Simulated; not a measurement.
# Phonon dispersion of YTl

YTl (space group Pm3̄m, No. 221), a = 3.735 Å. Frequencies computed with PBEsol from force constants that density-functional perturbation theory gave on 4 × 4 × 4 wavevectors, at the computed lattice constants. The density of states beside it is slightly smoothed.

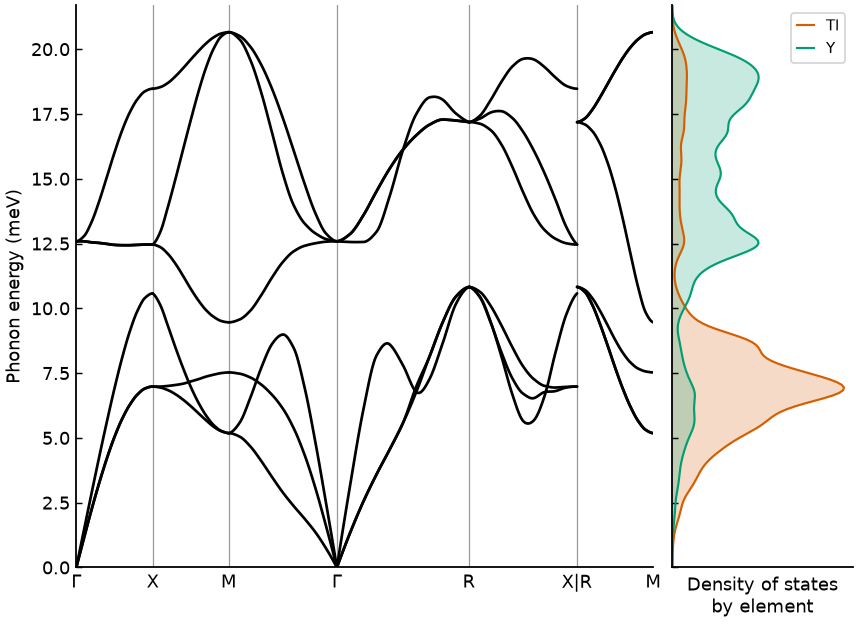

In the lowest 30 % of the frequency range Tl has 80 % of the density of states, in the highest quarter Y has 84 %. Half of the modes lie below 10.0 meV, and the density of states is highest near 6.9 meV. Along Γ–X, for example, the two lowest branches coincide: they are the transverse acoustic pair, which reaches 7.0 meV at X. At 300 K the thermal energy kT corresponds to 25.9 meV; the harmonic heat capacity then reaches 98 % of the classical 3R per mole of atoms.

| point | frequencies (meV) |
| --- | --- |
| Γ | 0.0 (3×), 12.6 (3×) |
| X | 7.0 (2×), 10.6, 12.5 (2×), 18.5 |
| M | 5.2 (2×), 7.5, 9.5, 20.7 (2×) |
| R | 10.8 (3×), 17.2 (3×) |

Measured cost: 5.1 min on 4 threads of Arm Neoverse V2, shared host (DFPT phonons, PBEsol, YTl, 2 atoms, k-mesh 12×12×12, cutoff 420 eV, q-mesh 4×4×4).
